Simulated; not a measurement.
**Single-point calculation of BN**

BN (8 atoms in the cell), computed with DFT PBEsol, scalar-relativistic, plane waves, PAW, PAW set soft_1, no spin polarisation.

The structure derives from an entry of the Crystallography Open Database. Figures and captions count atoms from 1; the log counts them from 0 in places.

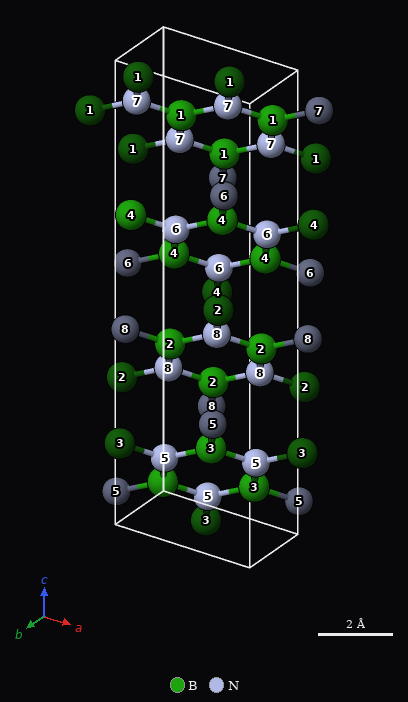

The structure as given in the input (ball-and-stick view of the cell 2 times as large as that of the calculation, set on its symmetry axes, seen at an oblique angle; neighbours outside the cell are drawn fainter; atoms are numbered from 1 in the order of the input).

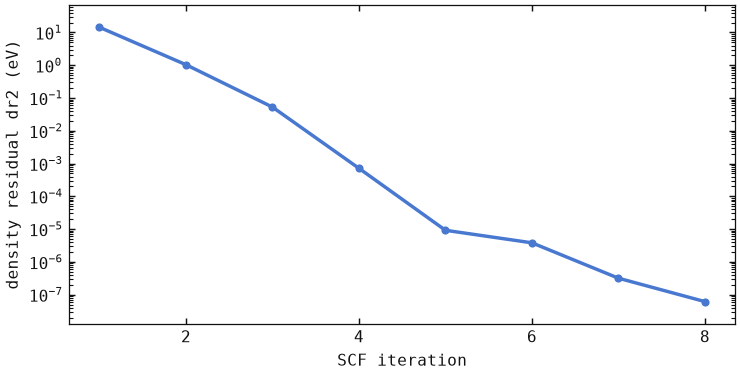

Convergence of the self-consistent field: density residual dr2 against the SCF iteration. The residual falls at every step.

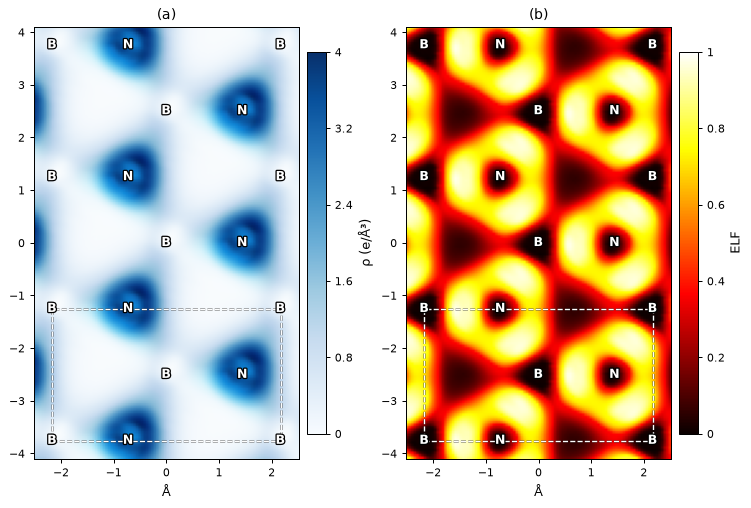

(a) valence pseudo-density; (b) ELF on the (001) plane of the conventional cell. The section cuts through B and N sites. Away from the nuclei the density in this plane falls to 0.14 e/Å³ at its lowest. Core electrons are frozen (PAW), so the fields are smoothed inside the atomic spheres.

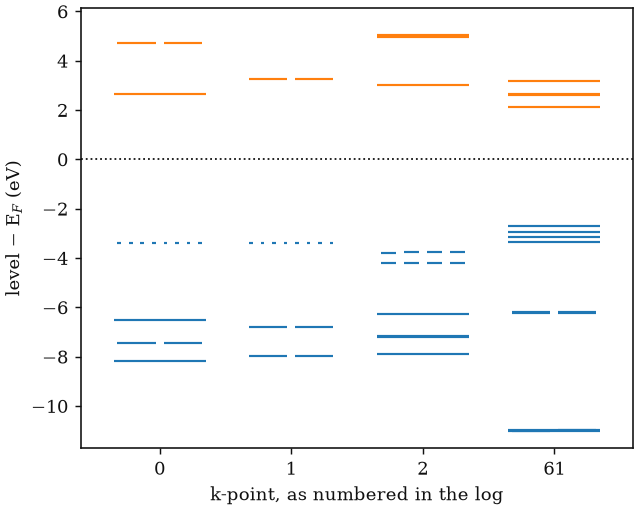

Kohn–Sham levels near the Fermi level (dotted) at the few k-points that the log prints; levels within 0.02 eV of each other stand side by side. Among these points the highest filled and lowest empty levels are 4.85 eV apart; the gap on the full mesh, 4.11 eV, has an edge at a point that isn't printed.

The input and output of the run follow.

Input:
```yaml
crystal:
  lattice:
    - [-2.5037762076, 0.0, 0.0]
    - [-1.2518881038, -2.1683338012, 0.0]
    - [-0.6259440519, -0.3613889669, 14.0681940116]
  atoms:
    - { symbol: B, position: [0.1875, 0.1875, 0.875] }
    - { symbol: B, position: [0.2708333333, 0.2708333333, 0.375] }
    - { symbol: B, position: [0.6458333333, 0.6458333333, 0.125] }
    - { symbol: B, position: [0.5625, 0.5625, 0.625] }
    - { symbol: "N", position: [0.3125, 0.3125, 0.125] }
    - { symbol: "N", position: [0.2291666667, 0.2291666667, 0.625] }
    - { symbol: "N", position: [0.5208333333, 0.5208333333, 0.875] }
    - { symbol: "N", position: [0.6041666667, 0.6041666667, 0.375] }
basis:
  ecutwfc: 520.0
kpoints:
  mp_grid: { grid: [10, 10, 2] }
hamiltonian:
  xc: pbesol
  pseudopotentials: { kind: paw, paw: { folder: soft_1 } }
scf:
  occupations: { method: gaussian, width: 0.05 }
output:
  forces: true
  stress: true
  eigenvalues: true
  write_density: true
  write_potential: true
  elf: true
  volumetric_format: npy
```

Launched with:
```bash
dft run input.yaml --threads 2 --pin off --max-ram 4096MiB --backend cpu --events-out ev --progress --plain --runs-dir out
```

What the program printed:
```
Warning: [file] the record states the generating functional pbe (its physics header spells it `PBE`), which answers neither for hamiltonian.xc's functional nor for the pbesol family's — results may be inconsistent (PPs are generated against a specific XC)
Warning: [file] the record states the generating functional pbe (its physics header spells it `PBE`), which answers neither for hamiltonian.xc's functional nor for the pbesol family's — results may be inconsistent (PPs are generated against a specific XC)
Engine: dft, aarch64-unknown-linux-gnu
Pseudopotentials: kind: paw
Pseudopotential: B, paw, valence charge 3, recommended cutoff 420 eV (normal), [file]
Pseudopotential: N, paw, valence charge 5, recommended cutoff 420 eV (normal), [file]
Functional definition: PBEsol
  exchange = pbesol_x
  correlation = pbesol_c
Crystal: 8 atoms, lattice volume = 76.377 Å³
Basis set: ecut = 520 eV, 2077 PW (Γ), exchange–correlation on 40×40×216 points (8 copies of the dense FFT grid, shifted against one another)
Bands: 24, of which v1, the nominal top of the filled ones, is band 16 counted from 1 (15 counted from 0)
Symmetry: 4 space group operations
Space group: C2/m (ITA 12), of the structure as read, at distance tolerance 4.2e-5 Å
k-points: 62 of 200
Non-local potential: B, projectors of the file, l = 0: 2, l = 1: 2, l = 2: 1
Non-local potential: N, projectors of the file, l = 0: 2, l = 1: 2, l = 2: 1
PAW form: soft (Blöchl's): semilocal exchange-correlation on the pseudo side does not see the compensation charge
PAW frozen core: B, regenerated for the run's functional, and the local potential with it (the file was generated under x = pbe(κ = 0.804, μ = 0.2195149727645171), c = pbe(β = 0.06672455060314922))
PAW frozen core: N, regenerated for the run's functional, and the local potential with it (the file was generated under x = pbe(κ = 0.804, μ = 0.2195149727645171), c = pbe(β = 0.06672455060314922))
PAW one-centre angular grid: B, 110 points (default); XC on 64 Gauss nodes
PAW one-centre angular grid: N, 110 points (default); XC on 64 Gauss nodes
Initial density: superposition of atomic densities (chi_scale 0.1, normalization cell, long waves kept (reshape's long-wave potential 0.01 eV rms))
Initial wavefunctions: pseudopotential atomic-orbital guess
Functional: x = pbesol(κ = 0.804, μ = 0.12345679012345678), c = pbesol(β = 0.046)
SCF iter   1: F=—  HF=-2140.327955 eV  |F-HF|=—  |Δ(HF+E_count)|=         —  Δρ=1.38e-1  dr2=1.44e1  ethr=3.10e-3  ⟨swp⟩=6.3  Hψ=7591  notcnv=0
preconditioner: auto → none  [insulator: Δε(μ)=5.670 eV  Ē_g=16.912 eV  σ=0.050 eV  W_gap=1.00  n_scr=10 (ndim 8)  ℏωp=24.0 eV  f_vac=0.000  D(μ)=0.00/eV (n_scr^D=0)  ε∞_Penn≈3.0]
SCF iter   2: F=—  HF=-2135.463588 eV  |F-HF|=—  |Δ(HF+E_count)|=    4.86e0  Δρ=4.55e-2  dr2=1.04e0  ethr=3.10e-3  ⟨swp⟩=3.4  Hψ=3598  notcnv=0  defer=227
SCF iter   3: F=—  HF=-2135.147980 eV  |F-HF|=—  |Δ(HF+E_count)|=   3.16e-1  Δρ=1.21e-2  dr2=5.29e-2  ethr=3.10e-3  ⟨swp⟩=3.3  Hψ=2913  notcnv=0  defer=225
SCF iter   4: F=—  HF=-2135.146196 eV  |F-HF|=—  |Δ(HF+E_count)|=   1.78e-3  Δρ=1.44e-3  dr2=7.17e-4  ethr=1.65e-4  ⟨swp⟩=3.0  Hψ=2867  notcnv=0  defer=225
SCF iter   5: F=—  HF=-2135.146546 eV  |F-HF|=—  |Δ(HF+E_count)|=   3.50e-4  Δρ=9.33e-5  dr2=9.21e-6  ethr=2.24e-6  ⟨swp⟩=2.8  Hψ=2364  notcnv=0  defer=225
SCF iter   6: F=—  HF=-2135.146538 eV  |F-HF|=—  |Δ(HF+E_count)|=   8.72e-6  Δρ=4.53e-5  dr2=3.82e-6  ethr=2.88e-8  ⟨swp⟩=2.0  Hψ=2127  notcnv=0  defer=225
SCF iter   7: F=—  HF=-2135.146537 eV  |F-HF|=—  |Δ(HF+E_count)|=   5.13e-7  Δρ=1.66e-5  dr2=3.18e-7  ethr=1.19e-8  ⟨swp⟩=2.5  Hψ=1886  notcnv=0  defer=225
SCF iter   8: F=-2135.146537 eV  HF=-2135.146537 eV  |F-HF|=4.55e-8  |Δ(HF+E_count)|=   2.48e-8  Δρ=4.43e-6  dr2=6.14e-8  ethr=3.13e-10  ⟨swp⟩=16.3  Hψ=12429  notcnv=0
SCF 1 converged in 8 iterations: F = -2135.146537 eV  dr2 = 6.14e-8
  greatest PAW one-centre occupation: 0.797 electrons in one spin orbital (limit 2), on the N atom at site 6 (counted from 0), in its partial waves of l = 0
SCF converged after 8 iterations
Free energy (F): -2135.146537 eV
Harris-Foulkes:  -2135.146537 eV  (|F-HF|=4.55e-8)
Internal energy: -2135.146537 eV  (E = F + TS)
E sigma→0 (E₀):  -2135.146537 eV
Fermi energy:    6.174377 eV
--- Per-component energies (eV) ---
  E_band       = -97.376793
  E_kinetic    = 722.840878
  E_local      = -1436.049903  (includes V_loc(G=0)·N_el)
  E_nonlocal   = 173.484777
  E_hartree    = 494.353882
  E_xc         = -363.849170
  E_vxc        = -450.748766  (∫ρ·V_xc dr)
  E_paw        = -796.593269  (= ΣΔE_a)
  E_vpaw       = -95.610718  (= ΣTr[D̂ρ^β])
  E_aug_tail   = -0.000131  (compensation charges beyond the density's cutoff)
  E_ewald      = -929.504839
  E_core_change = 0.171239  (= ΣΔE_core)
  E_smearing   = -0.000000  (= −TS)
  E_closure    = 0.000000  (closes the sum)
  Σ components = -2135.146537   (vs F -2135.146537, Δ=0.00e0)
--- Forces (eV/Å), atoms counted from 1 ---
  atom   1  B      0.00153794     0.00088793    -0.01500461
  atom   2  B      0.00002577     0.00001488     0.00014511
  atom   3  B     -0.00153794    -0.00088793     0.01500461
  atom   4  B     -0.00002577    -0.00001488    -0.00014511
  atom   5  N      0.01704600     0.00984151     0.00738215
  atom   6  N      0.00002532     0.00001462    -0.00021213
  atom   7  N     -0.01704600    -0.00984151    -0.00738215
  atom   8  N     -0.00002532    -0.00001462     0.00021213
  max |Σ_I F_I| component: 0.00e0 eV/Å
--- Stress (GPa, compression-positive) ---
       -0.040325       0.033118       0.114440
        0.033118      -0.078566       0.066072
        0.114440       0.066072       0.184791
  P = ⅓ Tr σ = 0.0220 GPa (0.220 kbar)
--- Band table (eV; the first three rows and the last of 62) ---
  k-point 0: bands = ["-13.6388", "-13.5444", "-13.5444", "-13.4458", "-1.9831", "-1.2519", "-1.2513", "-0.3529", "2.7646", "2.7652", "2.7689", "2.7692", "2.7750", "2.7758", "2.7819", "2.7820", "8.8256", "10.9021", "10.9104", "13.5521", "15.6205", "15.6224", "15.6356", "15.6399"]
  k-point 1: bands = ["-13.6126", "-13.6105", "-13.4762", "-13.4741", "-1.7818", "-1.7803", "-0.6421", "-0.6391", "2.7650", "2.7652", "2.7681", "2.7692", "2.7755", "2.7757", "2.7818", "2.7820", "9.4197", "9.4267", "12.6165", "12.6303", "15.6196", "15.6215", "15.6376", "15.6424"]
  k-point 2: bands = ["-13.4436", "-13.3539", "-13.3489", "-13.2552", "-1.7143", "-1.0137", "-0.9728", "-0.1073", "1.9720", "1.9807", "1.9871", "1.9898", "2.3970", "2.4018", "2.4095", "2.4168", "9.1741", "11.1199", "11.2277", "13.5107", "15.3346", "15.4765", "15.5045", "15.5595"]
  k-point 61: bands = ["-10.4517", "-10.4292", "-10.4262", "-10.4042", "-4.8595", "-4.8258", "-4.8131", "-4.7845", "-0.0591", "-0.0570", "-0.0323", "-0.0301", "2.8373", "3.0305", "3.2338", "3.4579", "8.3076", "8.7726", "8.8415", "9.3501", "13.6182", "13.7375", "13.8924", "14.0011"]
```

Summary:

| quantity | value |
| --- | --- |
| outcome | converged |
| space group (tolerance 0.01 Å) | C2/m (12) |
| electrons treated | 32 |
| free energy | −2135.1465 eV |
| Fermi energy | 6.174 eV |
| gap on the k-point mesh | 4.11 eV |
| pressure | 0.02 GPa |
| largest force (length of the vector) | 0.021 eV/Å |
| hardware | 2 threads of Arm Neoverse N1, 98 GiB of memory available, shared host |
| wall time | 12 s (CPU time 24 s) |
| peak memory | 0.41 GiB |

Remarks:

The program warns: the PAW datasets were made with another functional.
